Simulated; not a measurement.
**Geometry relaxation, with input and output: C6H6F2O4Zr (charge +1) (part 1 of 2)**

- system: C6H6F2O4Zr (cis-ZrF2(malonaldehydate)2), charge +1, multiplicity 2
- method: UKS PBE-D4/def2-SVP

The geometry: PBE-D4/def2-SVP start. Figures and captions count atoms from 1; the log counts them from 0 in places.

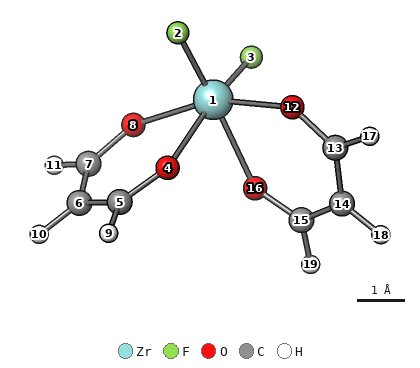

Fig. 1: The starting structure (ball-and-stick view, seen at a tilt; atoms are numbered from 1 in the order of the input). Sticks mark near contacts. Bond lengths as drawn: C–C 1.40 to 1.41 Å, C–H 1.10 to 1.12 Å, C–O 1.27 to 1.28 Å, F–Zr 1.92 Å and O–Zr 2.13 to 2.22 Å.

Input
```yaml
crystal:
  periodic: [false, false, false]
  atoms:
    - {symbol: Zr, position_ang: [1.049552, 0.012923, 1.055323]}
    - {symbol: F, position_ang: [0.841195, -0.194334, 2.957571]}
    - {symbol: F, position_ang: [2.950189, 0.241119, 0.854296]}
    - {symbol: O, position_ang: [-1.155150, 0.049018, 0.828831]}
    - {symbol: C, position_ang: [-1.991790, 0.984627, 0.630144]}
    - {symbol: C, position_ang: [-1.678556, 2.359565, 0.542325]}
    - {symbol: C, position_ang: [-0.369779, 2.831081, 0.701883]}
    - {symbol: O, position_ang: [0.665897, 2.100900, 0.906678]}
    - {symbol: H, position_ang: [-3.062039, 0.684750, 0.529310]}
    - {symbol: H, position_ang: [-2.488295, 3.082089, 0.373311]}
    - {symbol: H, position_ang: [-0.187951, 3.928800, 0.661761]}
    - {symbol: O, position_ang: [0.928719, -2.081249, 0.696601]}
    - {symbol: C, position_ang: [0.738733, -2.826553, -0.331098]}
    - {symbol: C, position_ang: [0.580551, -2.373114, -1.646411]}
    - {symbol: C, position_ang: [0.652931, -1.001115, -1.976067]}
    - {symbol: O, position_ang: [0.835342, -0.052928, -1.149954]}
    - {symbol: H, position_ang: [0.711305, -3.922366, -0.135988]}
    - {symbol: H, position_ang: [0.425003, -3.107550, -2.448091]}
    - {symbol: H, position_ang: [0.554153, -0.715665, -3.050435]}
basis:
  gaussian: {orbitals: def2-SVP}
total_charge: 1
magnetization: {spin_polarized: true, initial_magnetization: 1}
hamiltonian: {xc: pbe, dispersion: d4}
scf: {lower_state_search: "off"}
output: {orbitals: {seedname: orbitals}}
relax: {f_tol: 0.03, max_steps: 70}
```

Run as:
```bash
dft run in.yaml --threads 2 --pin off --events-out ev --progress --plain --max-ram 32768MiB --backend cuda --devices 0, --max-vram 18GiB
```

What the program printed
```
Functional definition: PBE
  name "PBE"
  cite "Perdew, Burke & Ernzerhof, Phys. Rev. Lett. 77, 3865 (1996) doi:10.1103/PhysRevLett.77.3865"
  parent pbe
  parameter kappa = 0.804
  parameter beta = 0.06672455060314922
  exchange = pbe_x(kappa = kappa, mu = beta*pi^2/3)
  correlation = pbe_c(beta = beta)
these checks for a lower state are left out or cut short: stability, starts, cluster_reference, orbital_swaps, neighbouring_geometries, increment
2442 factors; their error is unknown
mean field evaluation 1: about -21161.5789 eV, gradient 8.1e1 eV
mean field evaluation 2: about -20990.0871 eV, gradient 2.3e2 eV
mean field evaluation 4: about -21182.2118 eV, gradient 2.9e1 eV
mean field evaluation 8: about -21186.3161 eV, gradient 2.4e0 eV
mean field evaluation 16: about -21186.3434 eV, gradient 4.1e-2 eV
mean field -21186.22728427 eV, -778.5794921563 hartree, gradient 2.7e-6 eV, S^2 0.755518; 0 other end points of the search recorded, 0 dependent functions left out
the calculation of the forces begins
reference -21186.22737248 eV, -778.5794953980 hartree; 52, 51 occupied and 177, 178 virtual orbitals, 2442 factors
relax step   1: F+E_penalty+E_count = -21186.83031319 eV  Δ(F+E_penalty+E_count) = +0.000e0 eV  max|allowed force component| = 1.536e0 eV/Å  Δτ_max = 0.0000 Å  (51 SCF iters, accepted)
these checks for a lower state are left out or cut short: stability, starts, cluster_reference, orbital_swaps, neighbouring_geometries, increment
2442 factors; their error is unknown
mean field evaluation 32: about -21186.3503 eV, gradient 2.4e-6 eV
mean field -21186.35028099 eV, -778.5840122025 hartree, gradient 2.4e-6 eV, S^2 0.755646; 0 other end points of the search recorded, 0 dependent functions left out
the calculation of the forces begins
reference -21186.35036936 eV, -778.5840154498 hartree; 52, 51 occupied and 177, 178 virtual orbitals, 2442 factors
relax step   2: F+E_penalty+E_count = -21186.94800461 eV  Δ(F+E_penalty+E_count) = -1.177e-1 eV  max|allowed force component| = 6.112e-1 eV/Å  Δτ_max = 0.0881 Å  (35 SCF iters, accepted)
these checks for a lower state are left out or cut short: stability, starts, cluster_reference, orbital_swaps, neighbouring_geometries, increment
2442 factors; their error is unknown
mean field -21186.36210360 eV, -778.5844466752 hartree, gradient 2.0e-6 eV, S^2 0.755848; 0 other end points of the search recorded, 0 dependent functions left out
the calculation of the forces begins
reference -21186.36219184 eV, -778.5844499180 hartree; 52, 51 occupied and 177, 178 virtual orbitals, 2442 factors
relax step   3: F+E_penalty+E_count = -21186.96047854 eV  Δ(F+E_penalty+E_count) = -1.247e-2 eV  max|allowed force component| = 2.755e-1 eV/Å  Δτ_max = 0.0522 Å  (34 SCF iters, accepted)
these checks for a lower state are left out or cut short: stability, starts, cluster_reference, orbital_swaps, neighbouring_geometries, increment
2442 factors; their error is unknown
mean field -21186.34910018 eV, -778.5839688083 hartree, gradient 2.5e-6 eV, S^2 0.755873; 0 other end points of the search recorded, 0 dependent functions left out
the calculation of the forces begins
reference -21186.34918833 eV, -778.5839720479 hartree; 52, 51 occupied and 177, 178 virtual orbitals, 2442 factors
relax step   4: F+E_penalty+E_count = -21186.94844195 eV  Δ(F+E_penalty+E_count) = +1.204e-2 eV  max|allowed force component| = 3.415e-1 eV/Å  Δτ_max = 0.1377 Å  (31 SCF iters, rejected (line search))
these checks for a lower state are left out or cut short: stability, starts, cluster_reference, orbital_swaps, neighbouring_geometries, increment
2442 factors; their error is unknown
mean field -21186.37479910 eV, -778.5849132263 hartree, gradient 2.3e-6 eV, S^2 0.755770; 0 other end points of the search recorded, 0 dependent functions left out
the calculation of the forces begins
reference -21186.37488734 eV, -778.5849164690 hartree; 52, 51 occupied and 177, 178 virtual orbitals, 2442 factors
relax step   5: F+E_penalty+E_count = -21186.97395381 eV  Δ(F+E_penalty+E_count) = -1.348e-2 eV  max|allowed force component| = 9.691e-2 eV/Å  Δτ_max = 0.0485 Å  (30 SCF iters, accepted)
these checks for a lower state are left out or cut short: stability, starts, cluster_reference, orbital_swaps, neighbouring_geometries, increment
2442 factors; their error is unknown
mean field evaluation 64: about -21186.3779 eV, gradient 2.4e-1 eV
mean field -21186.37813209 eV, -778.5850357114 hartree, gradient 1.1e-6 eV, S^2 0.755749; 0 other end points of the search recorded, 0 dependent functions left out
the calculation of the forces begins
reference -21186.37822039 eV, -778.5850389564 hartree; 52, 51 occupied and 177, 178 virtual orbitals, 2442 factors
relax step   6: F+E_penalty+E_count = -21186.97722024 eV  Δ(F+E_penalty+E_count) = -3.266e-3 eV  max|allowed force component| = 6.388e-2 eV/Å  Δτ_max = 0.0261 Å  (30 SCF iters, accepted)
these checks for a lower state are left out or cut short: stability, starts, cluster_reference, orbital_swaps, neighbouring_geometries, increment
2442 factors; their error is unknown
mean field -21186.37984493 eV, -778.5850986572 hartree, gradient 9.7e-6 eV, S^2 0.755766; 0 other end points of the search recorded, 0 dependent functions left out
the calculation of the forces begins
reference -21186.37993326 eV, -778.5851019031 hartree; 52, 51 occupied and 177, 178 virtual orbitals, 2442 factors
relax step   7: F+E_penalty+E_count = -21186.97874420 eV  Δ(F+E_penalty+E_count) = -1.524e-3 eV  max|allowed force component| = 2.703e-2 eV/Å  Δτ_max = 0.0277 Å  (27 SCF iters, accepted)
these checks for a lower state are left out or cut short: stability, starts, cluster_reference, orbital_swaps, neighbouring_geometries, increment
2442 factors; their error is unknown
mean field -21186.38125730 eV, -778.5851505607 hartree, gradient 2.3e-6 eV, S^2 0.755754; 0 other end points of the search recorded, 0 dependent functions left out
the calculation of the forces begins
reference -21186.38134566 eV, -778.5851538080 hartree; 52, 51 occupied and 177, 178 virtual orbitals, 2442 factors
relax step   8: F+E_penalty+E_count = -21186.97955649 eV  Δ(F+E_penalty+E_count) = -8.123e-4 eV  max|allowed force component| = 3.613e-2 eV/Å  Δτ_max = 0.0320 Å  (26 SCF iters, accepted)
these checks for a lower state are left out or cut short: stability, starts, cluster_reference, orbital_swaps, neighbouring_geometries, increment
2442 factors; their error is unknown
mean field -21186.38219557 eV, -778.5851850414 hartree, gradient 1.5e-6 eV, S^2 0.755743; 0 other end points of the search recorded, 0 dependent functions left out
the calculation of the forces begins
reference -21186.38228396 eV, -778.5851882898 hartree; 52, 51 occupied and 177, 178 virtual orbitals, 2442 factors
relax step   9: F+E_penalty+E_count = -21186.97983255 eV  Δ(F+E_penalty+E_count) = -2.761e-4 eV  max|allowed force component| = 2.673e-2 eV/Å  Δτ_max = 0.0290 Å  (27 SCF iters, accepted)
```

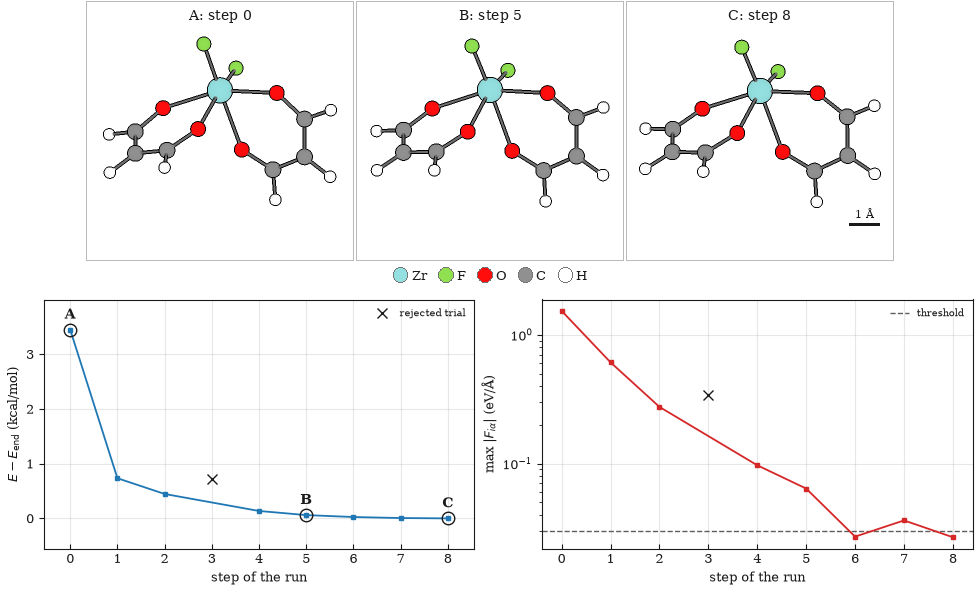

Fig. 2: Frames of the relaxation (ball-and-stick view, seen at a tilt) above the curves, on which the letters mark them (the first geometry is step 0 here and step 1 in the log).

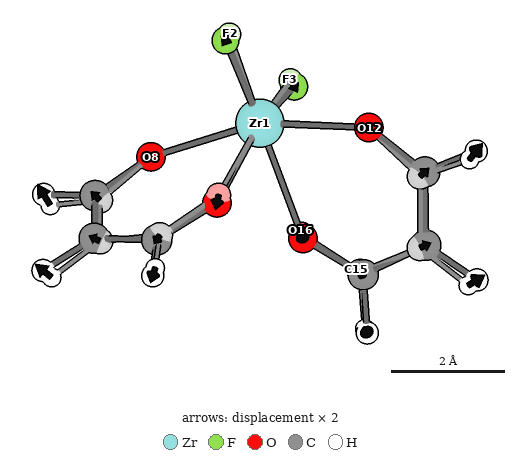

Fig. 3: Start (faint) and end (solid) with the displacements as black arrows, magnified 2 times (ball-and-stick view, seen at a tilt). The two geometries are laid on each other by the best rigid fit. Over 8 geometry steps the energy falls by 3.45 kcal/mol. Largest force component: 1.5 eV/Å at the start, 0.027 eV/Å at the end. The line search rejected the trial step at point 3 (counted from 0) and went back. The largest moves after the best rigid fit, 0.23 Å, are those of H11 and H17. Largest moves by element: H 0.23 Å, O 0.15 Å, F 0.14 Å, C 0.12 Å, Zr 0.02 Å. Among the contacts that change: Zr1–O12 2.128 → 2.157 Å, Zr1–O16 2.217 → 2.244 Å, Zr1–F2 1.925 → 1.898 Å, C13–C14 1.400 → 1.426 Å. Among the angles that change: F2–Zr1–F3 102.9° → 108.9°, O4–Zr1–O16 78.6° → 73.0°, F2–Zr1–O16 165.8° → 160.3°. (Atoms are counted from 1 in the order of the input.)

```
Total energy: -21186.97992094 eV, -778.6071510439 hartree
Atom 0 at     1.034478     0.012787     1.040043 Å, force    -0.001378    -0.000003    -0.001378 eV/Å
Atom 1 at     0.725179    -0.142568     2.906365 Å, force     0.001359    -0.001759    -0.007091 eV/Å
Atom 2 at     2.900401     0.187390     0.738712 Å, force    -0.007112     0.001692     0.001298 eV/Å
Atom 3 at    -1.180182     0.124396     0.696774 Å, force     0.004346     0.003111    -0.007032 eV/Å
Atom 4 at    -2.020138     1.060849     0.564886 Å, force     0.001244     0.009302     0.026731 eV/Å
Atom 5 at    -1.685455     2.448239     0.618798 Å, force    -0.002930     0.004268    -0.016841 eV/Å
Atom 6 at    -0.345084     2.901827     0.794788 Å, force    -0.006054     0.003916     0.019714 eV/Å
Atom 7 at     0.657571     2.131569     0.893541 Å, force     0.001511     0.005582    -0.000378 eV/Å
Atom 8 at    -3.083966     0.778251     0.397037 Å, force     0.000500    -0.000447    -0.008268 eV/Å
Atom 9 at    -2.489214     3.194692     0.536681 Å, force     0.002580    -0.006974     0.000844 eV/Å
Atom 10 at    -0.151387     3.994631     0.875226 Å, force     0.000229    -0.005334    -0.009215 eV/Å
Atom 11 at     0.916104    -2.112114     0.688584 Å, force    -0.000303    -0.005537     0.001612 eV/Å
Atom 12 at     0.832291    -2.895803    -0.304981 Å, force     0.019734    -0.003755    -0.005927 eV/Å
Atom 13 at     0.658021    -2.460941    -1.651767 Å, force    -0.016693    -0.004553    -0.002951 eV/Å
Atom 14 at     0.588863    -1.078544    -2.003853 Å, force     0.026660    -0.008926     0.001439 eV/Å
Atom 15 at     0.704641    -0.130275    -1.174851 Å, force    -0.006959    -0.003114     0.004381 eV/Å
Atom 16 at     0.925108    -3.985064    -0.097366 Å, force    -0.009263     0.005189     0.000108 eV/Å
Atom 17 at     0.589467    -3.218176    -2.446662 Å, force     0.000739     0.006998     0.002488 eV/Å
Atom 18 at     0.423312    -0.811147    -3.071962 Å, force    -0.008213     0.000344     0.000465 eV/Å
Dipole moment:    -1.161932    -0.014364    -1.168178 e Å
Checks for a lower state left out: stability, starts, cluster_reference, orbital_swaps, neighbouring_geometries, increment
```

Trajectory as extended XYZ (Å, eV, eV/Å), 9 frames, from step=1 to step=9
```
19
Properties=species:S:1:pos:R:3:forces:R:3 step=1 energy=-21186.83031
Zr    1.0496    0.0129    1.0553    1.3527   0.0168   1.3601
F     0.8412   -0.1943    2.9576   -0.0532   0.0855  -0.6292
F     2.9502    0.2411    0.8543   -0.6277  -0.0939  -0.0554
O    -1.1551    0.0490    0.8288   -0.1969   0.4566  -0.2348
C    -1.9918    0.9846    0.6301   -0.4884  -0.9252   0.1241
C    -1.6786    2.3596    0.5423   -0.4110  -0.0124  -0.0632
C    -0.3698    2.8311    0.7019    1.5303   0.4118   0.1273
O     0.6659    2.1009    0.9067   -0.9116   0.5601  -0.2363
H    -3.0620    0.6847    0.5293    0.0768   0.0112  -0.0287
H    -2.4883    3.0821    0.3733   -0.0347   0.0253   0.0045
H    -0.1880    3.9288    0.6618   -0.0019  -0.0374   0.0640
O     0.9287   -2.0812    0.6966   -0.2244  -0.5741  -0.9058
C     0.7387   -2.8266   -0.3311    0.1243  -0.3910   1.5358
C     0.5806   -2.3731   -1.6464   -0.0610   0.0065  -0.4114
C     0.6529   -1.0011   -1.9761    0.1149   0.9203  -0.4986
O     0.8353   -0.0529   -1.1500   -0.2278  -0.4618  -0.1925
H     0.7113   -3.9224   -0.1360    0.0633   0.0378  -0.0020
H     0.4250   -3.1075   -2.4481    0.0051  -0.0257  -0.0344
H     0.5542   -0.7157   -3.0504   -0.0289  -0.0105   0.0765
```

Cost: the PBE-D4/def2-SVP relaxation behind this (19 atoms in its input) took 23 s (wall time) on one NVIDIA H100 GPU, with 2 threads of AMD EPYC 7R13. The host and GPU were shared, and the program was a development build.
